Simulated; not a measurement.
**TaSiH2 (sextet): PBE, r2SCAN, PBE0, B3LYP over vertical spin and charge gaps and displaced geometries, def2-SVP**

Aim: run TaSiH2 (sextet) with these functionals over vertical spin and charge gaps and displaced geometries, and hold them against the top wave-function level at the same points.

Program: an electronic-structure code, Gaussian basis. Level of theory: def2-SVP, all electrons in the functionals. These are calculated values, not measurements.

Plan: PBE, r2SCAN, PBE0, B3LYP, at charge 0, sextet; charge 0, quartet; charge 0, octet; charge 1, quintet; charge 1, septet; displaced geometry v1; displaced geometry v2.

23 further runs of the same task are left out: 11 that didn't finish, 12 set aside as unsound or not needed.

### Step 1. What is computed

The geometry is a PBE0/def2-TZVP stationary point (not a proven minimum). No spin-orbit coupling is included. Elements past krypton take def2 core potentials.

4 atoms, charge 0, spin multiplicity 6.

Atoms are counted from 1 here; the program's logs count them from 0.

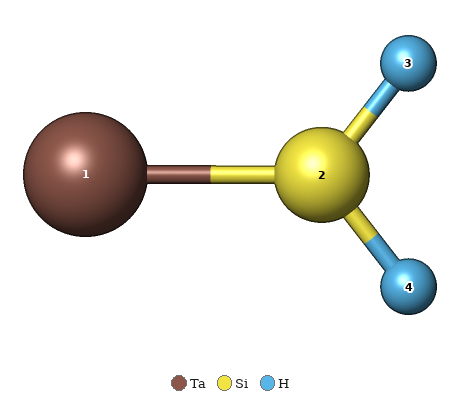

The structure; tantalum brown, silicon yellow, hydrogen blue; atoms are numbered from 1 in the order of the file.

Geometry (Å):

```csv
atom,x (Å),y (Å),z (Å)
Ta1,0.0000,0.0000,0.3655
Si2,0.0000,0.0000,-2.1353
H3,0.0000,1.1857,-3.0539
H4,0.0000,-1.1857,-3.0539
```

No dispersion term is added. B3LYP takes the VWN-RPA correlation.

The geometry shown and the zero of energy belong to the point charge 0, sextet. The yardstick, UCCSD(T), and other wave-function levels (R restricted, U unrestricted, valence and pair active spaces) come from earlier runs.

### Step 2. PBE, charge 0, sextet

in.yaml

```yaml
crystal:
  periodic: [false, false, false]
  atoms:
    - {symbol: Ta, position_ang: [0.000000, 0.000000, 0.365457]}
    - {symbol: Si, position_ang: [0.000000, 0.000000, -2.135346]}
    - {symbol: H, position_ang: [0.000000, 1.185653, -3.053946]}
    - {symbol: H, position_ang: [0.000000, -1.185653, -3.053946]}
basis:
  gaussian: {orbitals: def2-SVP}
magnetization: {spin_polarized: true, initial_magnetization: 5}
hamiltonian: {xc: {name: PBE}}
output: {orbitals: {seedname: orbitals}}
```

Run with:

```bash
$ dft run in.yaml --threads 1 --pin off --events-out ev --progress --plain --max-ram 2393MiB
```

Log, shortened:

```text
Functional definition: PBE
  name "PBE"
  cite "Perdew, Burke & Ernzerhof, Phys. Rev. Lett. 77, 3865 (1996) doi:10.1103/PhysRevLett.77.3865"
  parent pbe
[...]
616 factors; their error is unknown
[...]
mean field -9450.34181202 eV, -347.2936559198 hartree, gradient 1.2e-5 eV, S^2 8.753521; 13 other end points of the search recorded, 0 dependent functions left out
reference -9450.34185140 eV, -347.2936573671 hartree; 17, 12 occupied and 43, 48 virtual orbitals, 616 factors
Total energy: -9450.34185140 eV, -347.2936573671 hartree
```

Run time: 18 s. Hardware: 1 thread of Arm Neoverse V2, shared host.

From the report: ⟨S²⟩ of the determinant 8.754 (pure sextet: 8.75).

### Step 3. PBE, charge 0, quartet

in.yaml, as its differences from that of step 2:

```diff
@@ -9,3 +9,3 @@
   gaussian: {orbitals: def2-SVP}
-magnetization: {spin_polarized: true, initial_magnetization: 5}
+magnetization: {spin_polarized: true, initial_magnetization: 3}
 hamiltonian: {xc: {name: PBE}}
```

Launched as before.

Log, shortened:

```text
Functional definition: PBE
  name "PBE"
  cite "Perdew, Burke & Ernzerhof, Phys. Rev. Lett. 77, 3865 (1996) doi:10.1103/PhysRevLett.77.3865"
  parent pbe
[...]
616 factors; their error is unknown
[...]
mean field -9450.59605331 eV, -347.3029991151 hartree, gradient 5.8e-7 eV, S^2 3.993234; 18 other end points of the search recorded, 0 dependent functions left out
reference -9450.59608928 eV, -347.3030004368 hartree; 16, 13 occupied and 44, 47 virtual orbitals, 616 factors
Total energy: -9450.59608928 eV, -347.3030004368 hartree
```

Wall time 36 s (1 thread of Arm Neoverse V2, shared host).

From the report: ⟨S²⟩ of the determinant 3.993 (pure quartet: 3.75).

From charge 0, sextet: -24.5 kJ/mol.

### Step 4. PBE, charge 0, octet

in.yaml, as its differences from that of step 3:

```diff
@@ -9,3 +9,3 @@
   gaussian: {orbitals: def2-SVP}
-magnetization: {spin_polarized: true, initial_magnetization: 3}
+magnetization: {spin_polarized: true, initial_magnetization: 7}
 hamiltonian: {xc: {name: PBE}}
```

Same command.

Log, shortened:

```text
Functional definition: PBE
  name "PBE"
  cite "Perdew, Burke & Ernzerhof, Phys. Rev. Lett. 77, 3865 (1996) doi:10.1103/PhysRevLett.77.3865"
  parent pbe
[...]
616 factors; their error is unknown
[...]
mean field -9446.58775101 eV, -347.1556967224 hartree, gradient 9.0e-6 eV, S^2 15.752374; 16 other end points of the search recorded, 0 dependent functions left out
reference -9446.58779146 eV, -347.1556982091 hartree; 18, 11 occupied and 42, 49 virtual orbitals, 616 factors
Total energy: -9446.58779146 eV, -347.1556982091 hartree
```

Run time: 16 s. Hardware: 1 thread of Arm Neoverse V2, shared host.

From the report: ⟨S²⟩ of the determinant 15.752 (pure octet: 15.75).

From charge 0, sextet: +362.2 kJ/mol.

### Step 5. PBE, charge 1, quintet

in.yaml, as its differences from that of step 4:

```diff
@@ -9,3 +9,4 @@
   gaussian: {orbitals: def2-SVP}
-magnetization: {spin_polarized: true, initial_magnetization: 7}
+total_charge: 1
+magnetization: {spin_polarized: true, initial_magnetization: 4}
 hamiltonian: {xc: {name: PBE}}
```

Launched as before.

Log, shortened:

```text
Functional definition: PBE
  name "PBE"
  cite "Perdew, Burke & Ernzerhof, Phys. Rev. Lett. 77, 3865 (1996) doi:10.1103/PhysRevLett.77.3865"
  parent pbe
[...]
616 factors; their error is unknown
[...]
mean field -9443.78101179 eV, -347.0525509587 hartree, gradient 5.1e-6 eV, S^2 6.006288; 15 other end points of the search recorded, 0 dependent functions left out
reference -9443.78105423 eV, -347.0525525182 hartree; 16, 12 occupied and 44, 48 virtual orbitals, 616 factors
Total energy: -9443.78105423 eV, -347.0525525182 hartree
```

Wall time 21 s (1 thread of Arm Neoverse V2, shared host).

From the report: ⟨S²⟩ of the determinant 6.006 (pure quintet: 6.00).

From charge 0, sextet: +633.0 kJ/mol.

### Step 6. PBE, charge 1, septet

in.yaml, as its differences from that of step 5:

```diff
@@ -10,3 +10,3 @@
 total_charge: 1
-magnetization: {spin_polarized: true, initial_magnetization: 4}
+magnetization: {spin_polarized: true, initial_magnetization: 6}
 hamiltonian: {xc: {name: PBE}}
```

Same command.

Log, shortened:

```text
Functional definition: PBE
  name "PBE"
  cite "Perdew, Burke & Ernzerhof, Phys. Rev. Lett. 77, 3865 (1996) doi:10.1103/PhysRevLett.77.3865"
  parent pbe
[...]
616 factors; their error is unknown
[...]
mean field -9440.71443289 eV, -346.9398562627 hartree, gradient 6.2e-6 eV, S^2 12.001826; 14 other end points of the search recorded, 0 dependent functions left out
reference -9440.71447585 eV, -346.9398578412 hartree; 17, 11 occupied and 43, 49 virtual orbitals, 616 factors
Total energy: -9440.71447585 eV, -346.9398578412 hartree
```

Wall time 14 s (1 thread of Arm Neoverse V2, shared host).

From the report: ⟨S²⟩ of the determinant 12.002 (pure septet: 12.00).

From charge 0, sextet: +928.9 kJ/mol.

### Step 7. PBE, displaced geometry v1

in.yaml

```yaml
crystal:
  periodic: [false, false, false]
  atoms:
    - {symbol: Ta, position_ang: [0.000152, 0.002036, 0.367312]}
    - {symbol: Si, position_ang: [-0.000682, -0.014107, -2.144644]}
    - {symbol: H, position_ang: [0.047282, 1.230856, -3.105857]}
    - {symbol: H, position_ang: [-0.055495, -1.203264, -3.076055]}
basis:
  gaussian: {orbitals: def2-SVP}
magnetization: {spin_polarized: true, initial_magnetization: 5}
hamiltonian: {xc: {name: PBE}}
output: {orbitals: {seedname: orbitals}}
```

Launched as before.

Log, shortened:

```text
Functional definition: PBE
  name "PBE"
  cite "Perdew, Burke & Ernzerhof, Phys. Rev. Lett. 77, 3865 (1996) doi:10.1103/PhysRevLett.77.3865"
  parent pbe
[...]
616 factors; their error is unknown
[...]
mean field -9450.32831328 eV, -347.2931598506 hartree, gradient 1.4e-5 eV, S^2 8.753648; 8 other end points of the search recorded, 0 dependent functions left out
reference -9450.32835283 eV, -347.2931613039 hartree; 17, 12 occupied and 43, 48 virtual orbitals, 616 factors
Total energy: -9450.32835283 eV, -347.2931613039 hartree
```

Wall time 6 s (1 thread of Arm Neoverse V2, shared host).

From the report: ⟨S²⟩ of the determinant 8.754 (pure sextet: 8.75).

From charge 0, sextet: +1.3 kJ/mol.

### Step 8. PBE, displaced geometry v2

in.yaml

```yaml
crystal:
  periodic: [false, false, false]
  atoms:
    - {symbol: Ta, position_ang: [0.022387, -0.000621, 0.363794]}
    - {symbol: Si, position_ang: [-0.142487, 0.007753, -2.125415]}
    - {symbol: H, position_ang: [-0.065867, 1.160982, -3.052195]}
    - {symbol: H, position_ang: [0.017242, -1.265593, -3.033981]}
basis:
  gaussian: {orbitals: def2-SVP}
magnetization: {spin_polarized: true, initial_magnetization: 5}
hamiltonian: {xc: {name: PBE}}
output: {orbitals: {seedname: orbitals}}
```

Same command.

Log, shortened:

```text
Functional definition: PBE
  name "PBE"
  cite "Perdew, Burke & Ernzerhof, Phys. Rev. Lett. 77, 3865 (1996) doi:10.1103/PhysRevLett.77.3865"
  parent pbe
[...]
616 factors; their error is unknown
[...]
mean field -9450.30159528 eV, -347.2921779822 hartree, gradient 1.3e-5 eV, S^2 8.753643; 8 other end points of the search recorded, 0 dependent functions left out
reference -9450.30163476 eV, -347.2921794329 hartree; 17, 12 occupied and 43, 48 virtual orbitals, 616 factors
Total energy: -9450.30163476 eV, -347.2921794329 hartree
```

It took 5 s on 1 thread of Arm Neoverse V2, shared host.

From the report: ⟨S²⟩ of the determinant 8.754 (pure sextet: 8.75).

From charge 0, sextet: +3.9 kJ/mol.

### Step 9. r2SCAN, charge 0, sextet

in.yaml

```yaml
crystal:
  periodic: [false, false, false]
  atoms:
    - {symbol: Ta, position_ang: [0.000000, 0.000000, 0.365457]}
    - {symbol: Si, position_ang: [0.000000, 0.000000, -2.135346]}
    - {symbol: H, position_ang: [0.000000, 1.185653, -3.053946]}
    - {symbol: H, position_ang: [0.000000, -1.185653, -3.053946]}
basis:
  gaussian: {orbitals: def2-SVP}
magnetization: {spin_polarized: true, initial_magnetization: 5}
hamiltonian: {xc: {name: r2SCAN}}
output: {forces: true}
```

Launched as before.

Log:

```text
Functional definition: r2SCAN
  name "r2SCAN"
  cite "Furness, Kaplan, Ning, Perdew & Sun, J. Phys. Chem. Lett. 11, 8208 (2020) doi:10.1021/acs.jpclett.0c02405"
  cite "Furness, Kaplan, Ning, Perdew & Sun, J. Phys. Chem. Lett. 11, 9248 (2020) doi:10.1021/acs.jpclett.0c03077"
  parent r2scan
  parameter k0 = 0.174
  parameter k1 = 0.065
  parameter a1 = 4.9479
  exchange = r2scan_x(k0 = k0, k1 = k1, a1 = a1)
  correlation = r2scan_c
616 factors; their error is unknown
mean field evaluation 1: about -9452.4082 eV, gradient 1.4e1 eV
mean field evaluation 2: about -9451.6486 eV, gradient 1.8e1 eV
mean field evaluation 4: about -9453.8730 eV, gradient 2.3e0 eV
mean field evaluation 8: about -9453.9129 eV, gradient 3.1e-2 eV
mean field evaluation 16: about -9453.8621 eV, gradient 5.7e-5 eV
mean field evaluation 32: about -9452.4473 eV, gradient 7.0e0 eV
mean field evaluation 64: about -9453.6899 eV, gradient 4.5e0 eV
mean field evaluation 96: about -9453.8537 eV, gradient 5.1e-1 eV
mean field -9453.86212829 eV, -347.4230251569 hartree, gradient 1.2e-5 eV, S^2 8.757338; 15 other end points of the search recorded, 0 dependent functions left out
the calculation of the forces begins
reference -9453.86214511 eV, -347.4230257750 hartree; 17, 12 occupied and 43, 48 virtual orbitals, 616 factors
Total energy: -9453.86214511 eV, -347.4230257750 hartree
Atom 0 at     0.000000     0.000000     0.365457 Å, force    -0.000000     0.000000     0.199655 eV/Å
Atom 1 at     0.000000     0.000000    -2.135346 Å, force     0.000000    -0.000000    -0.038930 eV/Å
Atom 2 at     0.000000     1.185653    -3.053946 Å, force    -0.000000     0.126817    -0.080362 eV/Å
Atom 3 at     0.000000    -1.185653    -3.053946 Å, force    -0.000000    -0.126817    -0.080362 eV/Å
Dipole moment:    -0.000000     0.000000     0.466271 e Å
```

Wall time 44 s (1 thread of Arm Neoverse V2, shared host).

From the report: ⟨S²⟩ of the determinant 8.757 (pure sextet: 8.75).

### Step 10. r2SCAN, charge 0, quartet

in.yaml, as its differences from that of step 9:

```diff
@@ -9,3 +9,3 @@
   gaussian: {orbitals: def2-SVP}
-magnetization: {spin_polarized: true, initial_magnetization: 5}
+magnetization: {spin_polarized: true, initial_magnetization: 3}
 hamiltonian: {xc: {name: r2SCAN}}
```

Launched as before.

Log:

```text
Functional definition: r2SCAN
  name "r2SCAN"
  cite "Furness, Kaplan, Ning, Perdew & Sun, J. Phys. Chem. Lett. 11, 8208 (2020) doi:10.1021/acs.jpclett.0c02405"
  cite "Furness, Kaplan, Ning, Perdew & Sun, J. Phys. Chem. Lett. 11, 9248 (2020) doi:10.1021/acs.jpclett.0c03077"
  parent r2scan
  parameter k0 = 0.174
  parameter k1 = 0.065
  parameter a1 = 4.9479
  exchange = r2scan_x(k0 = k0, k1 = k1, a1 = a1)
  correlation = r2scan_c
616 factors; their error is unknown
mean field evaluation 1: about -9451.8210 eV, gradient 1.6e1 eV
mean field evaluation 2: about -9439.2208 eV, gradient 4.2e1 eV
mean field evaluation 4: about -9453.7152 eV, gradient 5.1e0 eV
mean field evaluation 8: about -9454.1162 eV, gradient 2.3e-1 eV
mean field evaluation 16: about -9454.0643 eV, gradient 6.4e-4 eV
mean field evaluation 32: about -9454.0713 eV, gradient 1.7e-2 eV
mean field evaluation 64: about -9454.0333 eV, gradient 3.1e0 eV
mean field evaluation 96: about -9453.9338 eV, gradient 3.6e0 eV
mean field evaluation 128: about -9451.9246 eV, gradient 6.4e0 eV
mean field evaluation 160: about -9453.5851 eV, gradient 1.6e-2 eV
mean field -9454.07224080 eV, -347.4307466492 hartree, gradient 2.1e-9 eV, S^2 4.234806; 18 other end points of the search recorded, 0 dependent functions left out
the calculation of the forces begins
reference -9454.07225987 eV, -347.4307473498 hartree; 16, 13 occupied and 44, 47 virtual orbitals, 616 factors
Total energy: -9454.07225987 eV, -347.4307473498 hartree
Atom 0 at     0.000000     0.000000     0.365457 Å, force    -0.000000     0.000000    -0.776093 eV/Å
Atom 1 at     0.000000     0.000000    -2.135346 Å, force     0.000000    -0.000000     0.679966 eV/Å
Atom 2 at     0.000000     1.185653    -3.053946 Å, force    -0.000000     0.159222     0.048064 eV/Å
Atom 3 at     0.000000    -1.185653    -3.053946 Å, force     0.000000    -0.159222     0.048064 eV/Å
Dipole moment:    -0.000000     0.000000     0.799511 e Å
```

Wall time 90 s (1 thread of Arm Neoverse V2, shared host).

From the report: ⟨S²⟩ of the determinant 4.235 (pure quartet: 3.75).

From charge 0, sextet: -20.3 kJ/mol.

### Step 11. r2SCAN, charge 0, octet

in.yaml, as its differences from that of step 10:

```diff
@@ -9,4 +9,3 @@
   gaussian: {orbitals: def2-SVP}
-magnetization: {spin_polarized: true, initial_magnetization: 3}
+magnetization: {spin_polarized: true, initial_magnetization: 7}
 hamiltonian: {xc: {name: r2SCAN}}
-output: {forces: true}
```

Launched as before.

Log, shortened:

```text
Functional definition: r2SCAN
  name "r2SCAN"
  cite "Furness, Kaplan, Ning, Perdew & Sun, J. Phys. Chem. Lett. 11, 8208 (2020) doi:10.1021/acs.jpclett.0c02405"
  cite "Furness, Kaplan, Ning, Perdew & Sun, J. Phys. Chem. Lett. 11, 9248 (2020) doi:10.1021/acs.jpclett.0c03077"
  parent r2scan
[...]
616 factors; their error is unknown
[...]
mean field -9450.37321987 eV, -347.2948101374 hartree, gradient 2.7e-6 eV, S^2 15.755286; 16 other end points of the search recorded, 0 dependent functions left out
reference -9450.37323645 eV, -347.2948107463 hartree; 18, 11 occupied and 42, 49 virtual orbitals, 616 factors
Total energy: -9450.37323645 eV, -347.2948107463 hartree
```

Wall time 35 s (1 thread of Arm Neoverse V2, shared host).

From the report: ⟨S²⟩ of the determinant 15.755 (pure octet: 15.75).

From charge 0, sextet: +336.6 kJ/mol.

### Step 12. r2SCAN, charge 1, quintet

in.yaml, as its differences from that of step 11:

```diff
@@ -9,3 +9,5 @@
   gaussian: {orbitals: def2-SVP}
-magnetization: {spin_polarized: true, initial_magnetization: 7}
+total_charge: 1
+magnetization: {spin_polarized: true, initial_magnetization: 4}
 hamiltonian: {xc: {name: r2SCAN}}
+output: {forces: true}
```

Same command.

Log:

```text
Functional definition: r2SCAN
  name "r2SCAN"
  cite "Furness, Kaplan, Ning, Perdew & Sun, J. Phys. Chem. Lett. 11, 8208 (2020) doi:10.1021/acs.jpclett.0c02405"
  cite "Furness, Kaplan, Ning, Perdew & Sun, J. Phys. Chem. Lett. 11, 9248 (2020) doi:10.1021/acs.jpclett.0c03077"
  parent r2scan
  parameter k0 = 0.174
  parameter k1 = 0.065
  parameter a1 = 4.9479
  exchange = r2scan_x(k0 = k0, k1 = k1, a1 = a1)
  correlation = r2scan_c
616 factors; their error is unknown
mean field evaluation 1: about -9444.7381 eV, gradient 1.8e1 eV
mean field evaluation 2: about -9441.2617 eV, gradient 2.8e1 eV
mean field evaluation 4: about -9447.1773 eV, gradient 3.7e0 eV
mean field evaluation 8: about -9447.3008 eV, gradient 4.5e-2 eV
mean field evaluation 16: about -9447.2470 eV, gradient 4.6e-5 eV
mean field evaluation 32: about -9447.2641 eV, gradient 6.9e-4 eV
mean field evaluation 64: about -9447.2641 eV, gradient 1.4e-2 eV
mean field evaluation 96: about -9447.2056 eV, gradient 3.2e0 eV
mean field -9447.26410924 eV, -347.1805524289 hartree, gradient 5.4e-6 eV, S^2 6.012424; 15 other end points of the search recorded, 0 dependent functions left out
the calculation of the forces begins
reference -9447.26412643 eV, -347.1805530608 hartree; 16, 12 occupied and 44, 48 virtual orbitals, 616 factors
Total energy: -9447.26412643 eV, -347.1805530608 hartree
Atom 0 at     0.000000     0.000000     0.365457 Å, force    -0.000000     0.000000    -0.021353 eV/Å
Atom 1 at     0.000000     0.000000    -2.135346 Å, force     0.000000    -0.000000    -0.412290 eV/Å
Atom 2 at     0.000000     1.185653    -3.053946 Å, force    -0.000000     0.082485     0.216821 eV/Å
Atom 3 at     0.000000    -1.185653    -3.053946 Å, force    -0.000000    -0.082485     0.216821 eV/Å
Dipole moment:    -0.000000     0.000000     0.000626 e Å
```

It took 45 s on 1 thread of Arm Neoverse V2, shared host.

From the report: ⟨S²⟩ of the determinant 6.012 (pure quintet: 6.00).

From charge 0, sextet: +636.6 kJ/mol.

### Step 13. r2SCAN, charge 1, septet

in.yaml, as its differences from that of step 12:

```diff
@@ -10,3 +10,3 @@
 total_charge: 1
-magnetization: {spin_polarized: true, initial_magnetization: 4}
+magnetization: {spin_polarized: true, initial_magnetization: 6}
 hamiltonian: {xc: {name: r2SCAN}}
```

Launched as before.

Log:

```text
Functional definition: r2SCAN
  name "r2SCAN"
  cite "Furness, Kaplan, Ning, Perdew & Sun, J. Phys. Chem. Lett. 11, 8208 (2020) doi:10.1021/acs.jpclett.0c02405"
  cite "Furness, Kaplan, Ning, Perdew & Sun, J. Phys. Chem. Lett. 11, 9248 (2020) doi:10.1021/acs.jpclett.0c03077"
  parent r2scan
  parameter k0 = 0.174
  parameter k1 = 0.065
  parameter a1 = 4.9479
  exchange = r2scan_x(k0 = k0, k1 = k1, a1 = a1)
  correlation = r2scan_c
616 factors; their error is unknown
mean field evaluation 1: about -9442.5100 eV, gradient 1.6e1 eV
mean field evaluation 2: about -9440.6181 eV, gradient 2.2e1 eV
mean field evaluation 4: about -9444.4652 eV, gradient 1.7e0 eV
mean field evaluation 8: about -9444.4883 eV, gradient 3.3e-2 eV
mean field evaluation 16: about -9444.4379 eV, gradient 5.3e-5 eV
mean field evaluation 32: about -9443.9550 eV, gradient 3.9e-5 eV
mean field evaluation 64: about -9444.2073 eV, gradient 1.2e0 eV
mean field evaluation 96: about -9444.0612 eV, gradient 1.5e0 eV
mean field -9444.43792826 eV, -347.0766921937 hartree, gradient 1.4e-6 eV, S^2 12.004253; 13 other end points of the search recorded, 0 dependent functions left out
the calculation of the forces begins
reference -9444.43794562 eV, -347.0766928314 hartree; 17, 11 occupied and 43, 49 virtual orbitals, 616 factors
Total energy: -9444.43794562 eV, -347.0766928314 hartree
Atom 0 at     0.000000     0.000000     0.365457 Å, force    -0.000000     0.000000     0.641005 eV/Å
Atom 1 at     0.000000     0.000000    -2.135346 Å, force     0.000000    -0.000000    -2.018424 eV/Å
Atom 2 at     0.000000     1.185653    -3.053946 Å, force    -0.000000     0.593727     0.688710 eV/Å
Atom 3 at     0.000000    -1.185653    -3.053946 Å, force    -0.000000    -0.593727     0.688710 eV/Å
Dipole moment:    -0.000000     0.000000    -0.469301 e Å
```

Wall time 44 s (1 thread of Arm Neoverse V2, shared host).

From the report: ⟨S²⟩ of the determinant 12.004 (pure septet: 12.00).

From charge 0, sextet: +909.3 kJ/mol.

### Step 14. r2SCAN, displaced geometry v1

in.yaml

```yaml
crystal:
  periodic: [false, false, false]
  atoms:
    - {symbol: Ta, position_ang: [0.000152, 0.002036, 0.367312]}
    - {symbol: Si, position_ang: [-0.000682, -0.014107, -2.144644]}
    - {symbol: H, position_ang: [0.047282, 1.230856, -3.105857]}
    - {symbol: H, position_ang: [-0.055495, -1.203264, -3.076055]}
basis:
  gaussian: {orbitals: def2-SVP}
magnetization: {spin_polarized: true, initial_magnetization: 5}
hamiltonian: {xc: {name: r2SCAN}}
```

Launched as before.

Log, shortened:

```text
Functional definition: r2SCAN
  name "r2SCAN"
  cite "Furness, Kaplan, Ning, Perdew & Sun, J. Phys. Chem. Lett. 11, 8208 (2020) doi:10.1021/acs.jpclett.0c02405"
  cite "Furness, Kaplan, Ning, Perdew & Sun, J. Phys. Chem. Lett. 11, 9248 (2020) doi:10.1021/acs.jpclett.0c03077"
  parent r2scan
[...]
616 factors; their error is unknown
[...]
mean field -9453.83349066 eV, -347.4219727433 hartree, gradient 8.3e-6 eV, S^2 8.757505; 10 other end points of the search recorded, 0 dependent functions left out
reference -9453.83350747 eV, -347.4219733612 hartree; 17, 12 occupied and 43, 48 virtual orbitals, 616 factors
Total energy: -9453.83350747 eV, -347.4219733612 hartree
```

It took 14 s on 1 thread of Arm Neoverse V2, shared host.

From the report: ⟨S²⟩ of the determinant 8.758 (pure sextet: 8.75).

From charge 0, sextet: +2.8 kJ/mol.

[end of part 1 of 3]
